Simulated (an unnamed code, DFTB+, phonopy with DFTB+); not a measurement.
# HfO2 (P4_2/mnm): cheap methods against DFT phonons, part 2 of 4

Aim: how near do cheap force models come to DFT for the phonons of HfO2 (P4_2/mnm)?

unnamed code; DFT LDA, scalar-relativistic, plane waves, PAW (first level; the others are named where they enter).

So far. Step 2 (A probe with smearing): A gap of 3.8 eV opens on this mesh, so the crystal is taken as an insulator; the start stands at -3.9 GPa. Step 4 (Tight relaxation): The pressure is down to 0.001 GPa, small enough for phonons.

## (5) Reference phonons by linear response

Linear response needs no supercell and no finite shift, so it serves as the reference. The response to a field is asked too, for the Born charges and infrared strengths. Its interpolated bands hold the LO-TO term, so only solved modes are compared with the displaced cells.

Input file input.yaml:

```yaml
crystal:
  lattice:
    - [4.7888534224, 0.0, 0.0]
    - [0.0, 4.7888534224, 0.0]
    - [0.0, 0.0, 3.1857595226]
  atoms:
    - { symbol: Hf, position: [0.0, 0.0, 0.0] }
    - { symbol: Hf, position: [0.5, 0.5, 0.5] }
    - { symbol: O, position: [0.1951099424, 0.8048900576, 0.5] }
    - { symbol: O, position: [0.3048900576, 0.3048900576, 0.0] }
    - { symbol: O, position: [0.6951099424, 0.6951099424, 0.0] }
    - { symbol: O, position: [0.8048900576, 0.1951099424, 0.5] }
kpoints:
  mp_grid: { grid: [4, 4, 8] }
hamiltonian:
  xc: lda
scf:
  occupations: { method: fixed }
output:
  eigenvalues: true
phonons:
  method: dfpt
  dielectric: true
  rigid_motions: translations
  qmesh: [2, 2, 4]
  temperatures: { t_max: 1000, t_step: 50 }
  qpath:
    path:
      - [[0.0, 0.0, 0.0], [0.0, 0.5, 0.0], [0.5, 0.5, 0.0], [0.0, 0.0, 0.0], [0.0, 0.0, 0.5], [0.0, 0.5, 0.5], [0.5, 0.5, 0.5], [0.0, 0.0, 0.5]]
      - [[0.0, 0.5, 0.0], [0.0, 0.5, 0.5]]
      - [[0.5, 0.5, 0.0], [0.5, 0.5, 0.5]]
    npoints: 12
```

Launch:

```bash
dft run input.yaml --threads 2 --pin off --max-ram 5120MiB --backend cpu --events-out ev --progress --plain --runs-dir out
```

Numbers of over 12 decimals in the logs are rounded to 6 here.

The log of the run:

```text
Warning: phonons: the dynamical matrix that this run interpolates holds no multipole term above the dipole-dipole one, and a site of this crystal is no centre of inversion, so its interpolated transverse optical and acoustic branches and sound speeds can stay off near Gamma, and the density of states and the thermodynamics with them. What a run solves at a wave vector of phonons.qpoints, Gamma apart, where the deck admits one, is free of this, and under fd what a larger phonons.supercell samples
[...]
Crystal: 6 atoms, lattice volume = 73.059 Å³
Basis set: ecut = 420 eV, 1431 PW (Γ), exchange–correlation on 72×72×48 points (8 copies of the dense FFT grid, shifted against one another)
Bands: 46, of which v1, the nominal top of the filled ones, is band 38 counted from 1 (37 counted from 0)
Symmetry: 16 space group operations
k-points: 68 of 128 (irreducible under 1 space group operation, time reversal used)
[...]
SCF iter   1: F=—  HF=-33185.927860 eV  |F-HF|=—  |Δ(HF+E_count)|=         —  Δρ=1.84e-2  dr2=2.24e-1  ethr=1.77e-3  ⟨swp⟩=3.5  Hψ=8917  notcnv=0  defer=227
[...]
SCF iter  10: F=-33185.870793 eV  HF=-33185.870793 eV  |F-HF|=2.91e-11  |Δ(HF+E_count)|=  7.28e-12  Δρ=1.26e-7  dr2=1.19e-11  ethr=1.00e-12  ⟨swp⟩=5.5  Hψ=14413  notcnv=0
SCF 1 converged in 10 iterations: F = -33185.870793 eV  dr2 = 1.19e-11
[...]
DFPT response loops at Γ: preconditioner auto → none (the input reference at scf.mixing.eps_inf says where Resta's filter doesn't serve); β = 0.50; Broyden in place of MSR1
── the response to a field inside a basis, on 4×4×8 k-points: an SCF that follows is theirs, and a resumed run solves both again ──
Bands: 39, of which v1, the nominal top of the filled ones, is band 38 counted from 1 (37 counted from 0)
k-points: 12 of 128
[...]
Eigensolver: Dense (12 Hₖ)
SCF iter   1: F=—  HF=-33185.832375 eV  |F-HF|=—  |Δ(HF+E_count)|=         —  Δρ=6.02e-4  dr2=5.36e-5  ethr=1.00e-1
[...]
SCF iter   5: F=-33185.832348 eV  HF=-33185.832348 eV  |F-HF|=3.22e-9  |Δ(HF+E_count)|=   1.03e-7  Δρ=5.59e-6  dr2=1.60e-8  ethr=1.23e-10
SCF 1 converged in 5 iterations: F = -33185.832348 eV  dr2 = 1.60e-8
[...]
NSCF: frozen V_eff on 30 k-points
[...]
DFPT response loops at q = (0, 0, -0.5) (fractional): preconditioner auto → Resta (q_TF=auto, 2.746 Å⁻¹)  ε∞=3.9 (no band partly filled); β = 1.00, the filter's whole step (`scf.mixing.beta` (0.50) is not read by the response loops at its default; to damp them type it under 1.00, their step now; it binds the ground state too); Broyden in place of MSR1
[...]
SCF converged after 10 iterations
Free energy (F): -33185.870793 eV
[...]
Internal energy: -33185.870793 eV  (E = F + TS)
E sigma→0 (E₀):  -33185.870793 eV
Fermi energy:    12.544980 eV
[...]
--- Band table (eV; the first three rows and the last of 68) ---
  k-point 0: bands = [... 34 lower, 11.9180, 12.1608, 12.1608, 12.5450, 16.4219, 16.6055, 17.7576, 18.1429, ... 4 higher]
  k-point 1: bands = [... 34 lower, 11.3417, 11.9589, 11.9589, 12.4366, 16.7643, 17.1105, 17.6349, 18.0930, ... 4 higher]
  k-point 2: bands = [... 34 lower, 11.1832, 11.5075, 11.5075, 12.0428, 17.4293, 17.4785, 18.0211, 18.1933, ... 4 higher]
  k-point 67: bands = [... 34 lower, 11.4313, 11.4313, 12.0895, 12.0895, 17.6437, 17.6437, 18.4117, 18.4117, ... 4 higher]
--- Phonons (Γ-DFPT): 4 representative perturbations + reference, on 68 of 128 k-points (Σ response iterations 15) ---
  k mesh reduced under 1 symmetry operation, with k and −k counted as one. Each operation leaves every solved perturbation unchanged. A smaller set is not considered because the run solves the response to a homogeneous field
  ASR residual: 2.876e-5 → 0.000e0 eV/Å²; symmetrization residual: 1.511e-5 eV/Å²
  ASR residual per site (eV/Å²): 2.05e-5 2.05e-5 2.88e-5 2.88e-5 2.88e-5 2.88e-5
  Γ frequencies (cm⁻¹): 0.00 0.00 0.00 93.54 114.74 203.24 203.24 221.12 221.12 284.51 383.52 423.03 470.32 470.32 496.36 496.36 645.92 806.89
  ε∞ (high-frequency dielectric tensor):
        4.625594     0.000000     0.000000
        0.000000     4.625594     0.000000
        0.000000     0.000000     5.226302
  ε⁰ (static dielectric tensor: ions relaxed, cell fixed):
       26.335439     0.000000     0.000000
        0.000000    26.335439    -0.000000
        0.000000    -0.000000    29.451480
  ε⁰ − ε∞ (ionic part):
       21.709845     0.000000     0.000000
        0.000000    21.709845    -0.000000
        0.000000    -0.000000    24.225178
  softest optical mode at Γ: 93.54 cm⁻¹; the repairs (sum rule, projections) moved no ω² at Γ by more than (2.31 cm⁻¹)²
  Born effective charges Z* (e; rows j = field, columns β = displacement):
    site 0:
         5.36877    0.63204    0.00000
         0.63204    5.36877    0.00000
         0.00000    0.00000    6.28496
    site 1:
         5.36877   -0.63204    0.00000
        -0.63204    5.36877    0.00000
         0.00000    0.00000    6.28496
    site 2:
        -2.68439    1.35889    0.00000
         1.35889   -2.68439    0.00000
         0.00000    0.00000   -3.14248
    site 3:
        -2.68439   -1.35889    0.00000
        -1.35889   -2.68439    0.00000
         0.00000    0.00000   -3.14248
    site 4:
        -2.68439   -1.35889    0.00000
        -1.35889   -2.68439    0.00000
         0.00000    0.00000   -3.14248
    site 5:
        -2.68439    1.35889    0.00000
         1.35889   -2.68439    0.00000
         0.00000    0.00000   -3.14248
  Z* charge neutrality: 5.387e-3 e pre-enforcement
  solved inside a basis spanned on kpoints, on 4×4×8 k-points, its susceptibility summed on 8×8×12: ε∞ is read to err by 1.4e-2, Z* by 2.8e-2 e (field_mesh: kpoints solves on kpoints); Z* is corrected for what the basis lacks
  optical modes at Γ without the LO–TO term, one row a degenerate level:
      ω (cm⁻¹)  modes    IR ((D/Å)²/amu)
         93.54      1             0.0000
        114.74      1             0.0000
        203.24      2            38.5245
        221.12      2            11.8260
        284.51      1            67.1722
        383.52      1             0.0000
        423.03      1             0.0000
        470.32      2            69.1895
        496.36      2             0.0000
        645.92      1             0.0000
        806.89      1             0.0000
  optical modes at Γ + LO–TO along q̂ = [1.0000, 0.0000, 0.0000]:
      ω (cm⁻¹)  modes    IR ((D/Å)²/amu)
         93.54      1             0.0000
        114.74      1             0.0000
[...]
optical modes at Γ + LO–TO along q̂ = [0.0000, 1.0000, 0.0000]:
      ω (cm⁻¹)  modes    IR ((D/Å)²/amu)
[...]
806.89      1             0.0000
  optical modes at Γ + LO–TO along q̂ = [0.0000, 0.0000, 1.0000]:
      ω (cm⁻¹)  modes    IR ((D/Å)²/amu)
         93.54      1             0.0000
        114.74      1             0.0000
        203.24      2            38.5245
        221.12      2            11.8260
        383.52      1             0.0000
        423.03      1             0.0000
        470.32      2            69.1895
        496.36      2             0.0000
        645.92      1             0.0000
        675.40      1            67.1722
        806.89      1             0.0000
--- Phonons (arbitrary-q DFPT): 9 irreducible q on the 2×2×4 mesh ---
  q = [0.0000, 0.0000, 0.0000] (star 1, of the zone-centre solve; hermiticity 1.17e-6, symmetrization 5.81e-7): 0.00 0.00 0.00 93.54 114.74 203.24 203.24 221.12 221.12 284.51 383.52 423.03 470.32 470.32 496.36 496.36 645.92 806.89
  q = [0.0000, 0.0000, 0.2500] (star 2, 4 solved perturbations in 272 linear systems a pass and spin channel, the states on 80 of 128 k-point pairs; hermiticity 3.96e-8, symmetrization 9.42e-13): 62.42 62.42 156.66 173.57 186.47 186.47 188.84 251.94 251.94 351.04 429.61 429.61 497.37 514.69 514.69 625.36 673.87 768.50
[...]
q = [0.0000, -0.5000, 0.0000] (star 2, 6 solved perturbations on 50 of 128 k-point pairs; hermiticity 8.61e-8, symmetrization 1.14e-13): 79.07 79.07 135.97 135.97 163.81 163.81 214.11 214.11 349.68 349.68 365.90 365.90 496.37 496.37 568.23 568.23 773.83 773.83
[...]
sum rule: each row above includes the acoustic sum rule's correction from the zone centre's row sums; it moved no ω² by more than (0.84 cm⁻¹)²
  mesh force constants: q→R imaginary residual 6.91e-18; ASR residual 2.876e-5 → 0.000e0 eV/Å²; symmetrization residual 1.776e-14 eV/Å²
  interpolated dispersion: 112 rows × 18 modes
  density of states and harmonic sums: on the 14×14×20 q-mesh, interpolated from the force constants of a 2×2×4 supercell (with the dipole–dipole term)
  largest difference from the sums on the solved wave vectors: F 3.02e-2 eV, S 4.66e-5 and C_V 1.58e-5 eV/K
  zero-point energy: 0.390558 eV/cell   skipped modes (ω ≤ 0): 3   left out of the sums: 4.25e-5 of the cell's modes: C_V's classical limit lies that fraction below 3 k_B per atom; for a crystal, a wire or a layer, F and S can be off by more, and a phonons.interpolated_qmesh denser along its periods is the remedy for the sampling
```

Wall time 3.4 min (2 threads of AMD EPYC 9R45, shared host); peak memory 1.3 GiB.

Worked out from the results:

```yaml
sum_rule_residual_before_enforcement: 2.88e-5 eV/Å²
miss_of_the_charge_sum_rule: 0.005387 e
estimated_error_of_the_dielectric_tensor: 0.01376
estimated_error_of_the_born_charges: 0.02822 e
lowest_frequency_on_the_path: 0 cm⁻¹
share_of_modes_beyond_3i_cm_minus1_on_the_dense_interpolated_mesh: 0
mean_frequency: 350 cm⁻¹
debye_temperature_second_moment: 755 K
logarithmic_mean_frequency: 282.6 cm⁻¹
highest_optical_zone_centre_mode_no_lo_to_term: 806.9 cm⁻¹
lowest_optical_zone_centre_mode: 93.54 cm⁻¹
mean_high_frequency_dielectric_constant: 4.826
largest_born_charge_in_size_third_of_the_trace: 5.674 e
mean_static_dielectric_constant: 27.37
```

Frequencies (cm⁻¹) at each irreducible wavevector; negative means imaginary. Frequencies by wavevector:

| q (fractions) | star | mode 1 | mode 2 | mode 3 | mode 4 | mode 16 | mode 17 | mode 18 |
| --- | --- | --- | --- | --- | --- | --- | --- | --- |
| 0 0 0 | 1 | 0 | 0 | 0 | 93.54 | 496.4 | 645.9 | 806.9 |
| 0 0 0.25 | 2 | 62.42 | 62.42 | 156.7 | 173.6 | 625.4 | 673.9 | 768.5 |
| 0 0 -0.5 | 1 | 82.16 | 82.16 | 145.7 | 145.7 | 577.4 | 698.3 | 698.3 |
| 0 -0.5 0 | 2 | 79.07 | 79.07 | 136 | 136 | 568.2 | 773.8 | 773.8 |
| 0 -0.5 0.25 | 4 | 109.8 | 109.8 | 122.6 | 122.6 | 577.3 | 726.5 | 726.5 |
| 0 -0.5 -0.5 | 2 | 78.56 | 78.56 | 113 | 113 | 577.1 | 684.5 | 684.5 |
| -0.5 -0.5 0 | 1 | 48.91 | 48.91 | 76.53 | 76.53 | 498.8 | 782.2 | 782.2 |
| -0.5 -0.5 0.25 | 2 | 62.04 | 62.04 | 165.6 | 165.6 | 520.3 | 746 | 746 |
| -0.5 -0.5 -0.5 | 1 | 57.52 | 57.52 | 159.5 | 159.5 | 519.5 | 708.4 | 708.4 |

No LO-TO term; unit eigenvectors of the mass-weighted matrix. The modes at Γ (shares of kinetic energy by element, %):

| mode | frequency (cm⁻¹) | Hf % | O % |
| --- | --- | --- | --- |
| 1 | 0.0 | 85 | 15 |
| 2 | 0.0 | 85 | 15 |
| 3 | 0.0 | 85 | 15 |
| 4 | 93.5 | 97 | 3 |
| 5 | 114.7 | 0 | 100 |
| 6 | 203.2 | 21 | 79 |
| 7 | 203.2 | 21 | 79 |
| 8 | 221.1 | 90 | 10 |
| 9 | 221.1 | 90 | 10 |
| 10 | 284.5 | 15 | 85 |
| 11 | 383.5 | 0 | 100 |
| 12 | 423.0 | 3 | 97 |
| 13 | 470.3 | 4 | 96 |
| 14 | 470.3 | 4 | 96 |
| 15 | 496.4 | 0 | 100 |
| 16 | 496.4 | 0 | 100 |
| 17 | 645.9 | 0 | 100 |
| 18 | 806.9 | 0 | 100 |

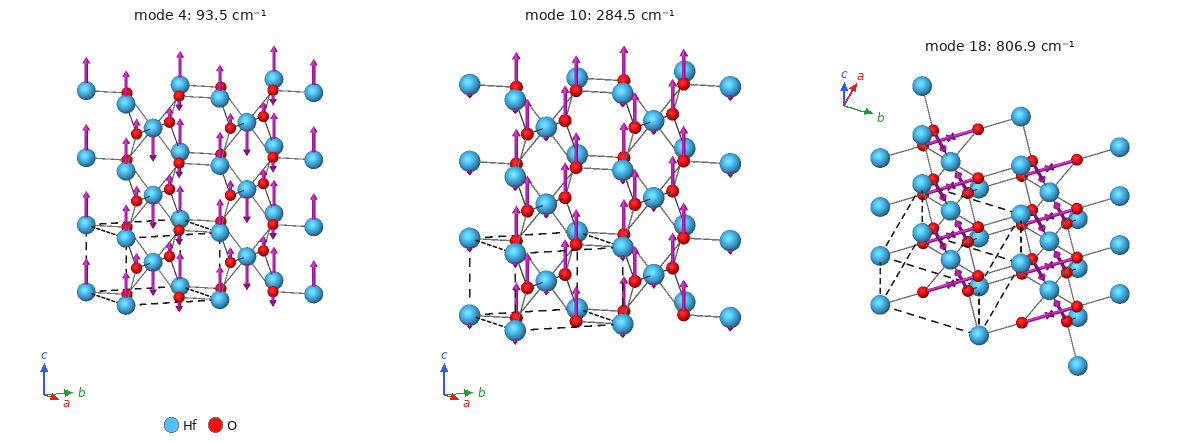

Displacement patterns of modes 4, 10 and 18 at Γ; arrows are exaggerated. 1×2×3 cells are drawn. Some periodic images of atoms are drawn too.

Transverse modes. Infrared lines, with heights relative to the strongest:

| position (cm⁻¹) | label | IR intensity ((D/Å)²/amu), degenerate modes summed, relative |
| --- | --- | --- |
| 94 | B1u | 0.0 |
| 115 | B1g | 0.0 |
| 203 | Eu | 56 |
| 221 | Eu | 17 |
| 284 | A2u | 97 |
| 384 | A2g | 0.0 |
| 423 | B1u | 0.0 |
| 470 | Eu | 100 |
| 496 | Eg | 0.0 |
| 646 | A1g | 0.0 |
| 807 | B2g | 0.0 |

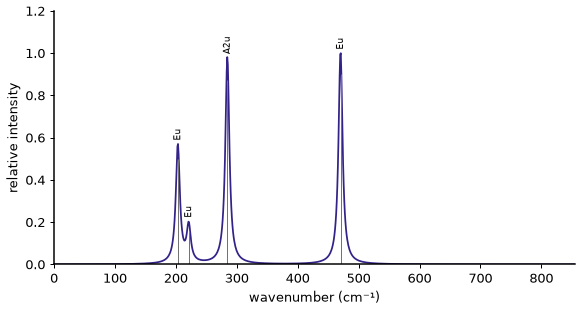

The infrared spectrum, broadened with Lorentzians of width 8 cm⁻¹; bars mark the lines.

The lowest mode on the 2×2×4 mesh, acoustic ones at Γ apart, lies at 49 cm⁻¹.

## (6) Relaxing the atoms, DFTB+ GFN1-xTB

The cell is kept, and the atoms are brought to rest at this level, so that the force constants belong to its own geometry. Extended tight binding keeps a minimal basis and fitted matrix elements, to save cost against DFT; its parameters were fitted to molecules.

This step: GFN1-xTB tight binding, periodic (DFTB+ 25.1).

Input file relax.py:

```python
import os
import numpy as np
from ase.io import read, write
from ase.units import Rydberg
from ase.calculators.dftb import Dftb
from ase.constraints import FixSymmetry
from ase.optimize import BFGS

def calculator(label):
    return Dftb(label=label, directory=label, kpts={'size': (4, 4, 8), 'gamma': True}, Hamiltonian_='xTB', Hamiltonian_Method='GFN1-xTB', Hamiltonian_SCCTolerance=1e-8, Hamiltonian_MaxSCCIterations=200, Hamiltonian_Filling='Fermi { Temperature [K] = 300 }', Hamiltonian_Mixer='Broyden { MixingParameter = 0.1 }')

atoms = read('POSCAR')
atoms.set_constraint(FixSymmetry(atoms))
atoms.calc = calculator('relax')
opt = BFGS(atoms, trajectory='relax.traj')
if not opt.run(fmax=0.002, steps=60):
    raise RuntimeError('relaxation not converged')
print('cell', atoms.cell.cellpar().round(4), 'volume per atom', round(atoms.get_volume() / len(atoms), 4))
atoms.set_constraint()
if not os.environ.get('OMPI_COMM_WORLD_RANK', '0').strip('0'):
    write('POSCAR_relaxed', atoms, format='vasp', direct=True, parallel=False)
```

Input file POSCAR:

```
Hf O 
 1.0000000000000000
     4.7888534223661301    0.0000000000000000    0.0000000000000000
     0.0000000000000000    4.7888534223661301    0.0000000000000000
     0.0000000000000000    0.0000000000000000    3.1857595226074245
 Hf  O  
   2   4
Direct
 -0.0000000000000000 -0.0000000000000000  0.0000000000000000
  0.4999999999999999  0.4999999999999999  0.5000000000000000
  0.1951099423695208  0.8048900576304790  0.5000000000000000
  0.3048900576304792  0.3048900576304792  0.0000000000000000
  0.6951099423695208  0.6951099423695208  0.0000000000000000
  0.8048900576304790  0.1951099423695208  0.5000000000000000
```

Launch:

```bash
OMP_NUM_THREADS=2 python relax.py
```

The log of the run:

```text
[clock times left out]
Step          Energy          fmax
BFGS:    0     -583.236815        0.308513
BFGS:    1     -583.242080        0.288831
BFGS:    2     -583.284059        0.040090
BFGS:    3     -583.284925        0.001323
cell [ 4.7889  4.7889  3.1858 90.     90.     90.    ] volume per atom 12.1766
```

The steps of the relaxation:

| step | energy less that of the first step (eV) | largest force (eV/Å) |
| --- | --- | --- |
| 1 | 0.0000 | 0.3085 |
| 2 | -0.0053 | 0.2888 |
| 3 | -0.0472 | 0.0401 |
| 4 | -0.0481 | 0.0013 |

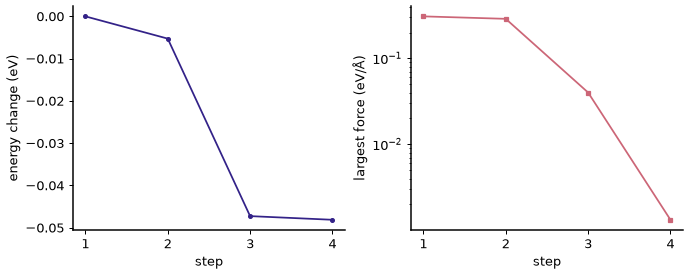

Energy and largest force along the relaxation.

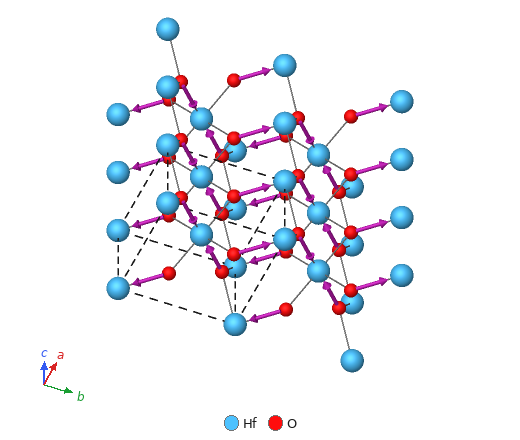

Displacements in the relaxation, exaggerated; the longest in the cell stands for 0.08 Å. 1×2×3 cells are drawn. Some periodic images of atoms are drawn too.

The atoms that moved most (Å):

| atom | dx | dy | dz | length |
| --- | --- | --- | --- | --- |
| O4 | -0.056 | -0.056 | 0.000 | 0.080 |
| O3 | 0.056 | -0.056 | 0.000 | 0.080 |
| O6 | -0.056 | 0.056 | 0.000 | 0.080 |
| O5 | 0.056 | 0.056 | 0.000 | 0.080 |

Final coordinates:

```xyz
6
Lattice="4.7889 0.0000 0.0000 0.0000 4.7889 0.0000 0.0000 0.0000 3.1858" Properties=species:S:1:pos:R:3 pbc="T T T"
Hf    0.0000    0.0000    0.0000
Hf    2.3944    2.3944    1.5929
O     0.9906    3.7983    1.5929
O     1.4039    1.4039    0.0000
O     3.3850    3.3850    0.0000
O     3.7983    0.9906    1.5929
```

The free energy falls by 8.0 meV an atom, and the optimiser's largest gradient ends at 0.001 eV/Å.

## (7) Displaced cells, DFTB+ GFN1-xTB

Moving one atom of a 2×2×4 supercell by 0.03 Å and reading all forces gives a row of force constants; symmetry keeps the number of cells small.

Input file forces.py:

```python
import os
import numpy as np
from ase.io import read, write
from ase.units import Rydberg
from ase.calculators.dftb import Dftb
from glob import glob

def calculator(label):
    return Dftb(label=label, directory=label, kpts={'size': (2, 2, 2), 'gamma': True}, Hamiltonian_='xTB', Hamiltonian_Method='GFN1-xTB', Hamiltonian_SCCTolerance=1e-8, Hamiltonian_MaxSCCIterations=200, Hamiltonian_Filling='Fermi { Temperature [K] = 300 }', Hamiltonian_Mixer='Broyden { MixingParameter = 0.1 }')

forces = []
for name in sorted(glob('POSCAR-*')):
    atoms = read(name, format='vasp')
    atoms.calc = calculator(name.replace('POSCAR', 'disp'))
    forces.append(atoms.get_forces())
    print(name, 'energy', round(atoms.get_potential_energy(), 6), 'eV  largest force', round(float(abs(forces[-1]).max()), 5), 'eV/A', flush=True)
np.save('forces.npy', np.array(forces))
```

Input file POSCAR:

```
Hf O 
 1.0000000000000000
     4.7888533999999989    0.0000000000000000    0.0000000000000000
     0.0000000000000000    4.7888533999999989    0.0000000000000000
     0.0000000000000000    0.0000000000000000    3.1857594999999996
 Hf  O  
   2   4
Direct
  0.0000000000000000  0.0000000000000000  0.0000000000000000
  0.5000000000000000  0.5000000000000000  0.5000000000000000
  0.2068499000000000  0.7931500999999999  0.5000000000000000
  0.2931501000000000  0.2931501000000000  0.0000000000000000
  0.7068499000000000  0.7068499000000000  0.0000000000000000
  0.7931500999999999  0.2068499000000000  0.5000000000000000
```

Input file displace.py:

```python
import phonopy
from phonopy.interface.calculator import read_crystal_structure, write_supercells_with_displacements
cell, info = read_crystal_structure('POSCAR', interface_mode='vasp')
ph = phonopy.Phonopy(cell, supercell_matrix=[2, 2, 4], primitive_matrix='P')
ph.generate_displacements(distance=0.03)
write_supercells_with_displacements('vasp', ph.supercell, ph.supercells_with_displacements)
ph.save('phonopy_disp.yaml')
print(len(ph.supercells_with_displacements), 'displaced supercells of', len(ph.supercell), 'atoms')
```

Launch:

```bash
python displace.py
OMP_NUM_THREADS=2 python forces.py
```

The log of the run:

```text
POSCAR-001 energy -9332.557746 eV  largest force 0.1909 eV/A
POSCAR-002 energy -9332.558612 eV  largest force 0.0715 eV/A
POSCAR-003 energy -9332.558576 eV  largest force 0.07196 eV/A
```

The largest force components lie between 0.071 and 0.19 eV/Å.

(Part 2 of 4 ends here.)

[Host names and launcher messages were left out of these logs when they were recorded.]

[Logs are printed without paths, hosts, clocks, repeated set-up lines and the standing remarks that a program may print on its own settings, such as how far it seeks lower states.]

[Hosts, paths, dates, database ids (printed as entryN), source tags and the programs' standing remarks are cut or masked in the printed files.]
